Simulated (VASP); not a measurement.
# Atoms in ScPd₃

ScPd₃ in the cubic space group Pm3̄m; a = 3.976 Å. Cell and atoms were relaxed with r²SCAN in VASP.

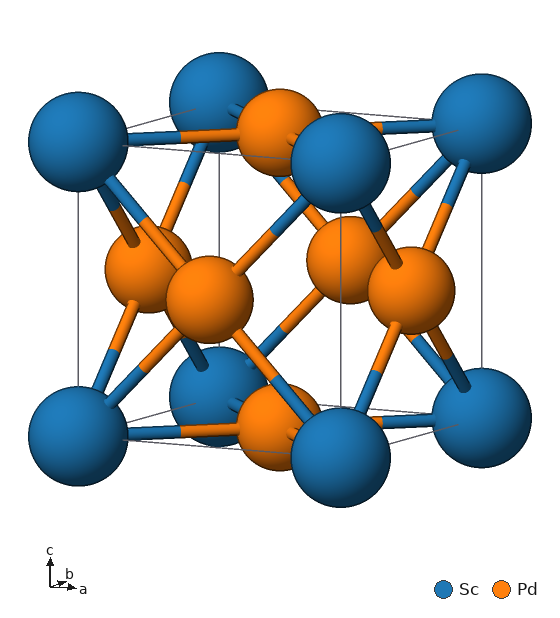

The frame is the conventional cell.

Each Sc has twelve Pd neighbours, 2.81 Å away, at the corners of a regular cuboctahedron. Each Pd has four Sc neighbours, 2.81 Å away, in a flat square.

With 1 formula unit in a cell of 62.9 Å³ the density is 9.62 g/cm³. The relaxed cell's volume is 0.4 % smaller than the measured one.

The run (VASP, cell relaxation, r2SCAN, ScPd3, 4 atoms, k-mesh 5×5×5, cutoff 520 eV) took 1.7 min on 2 MPI ranks of AMD EPYC 7R43 (Zen 3), shared host.
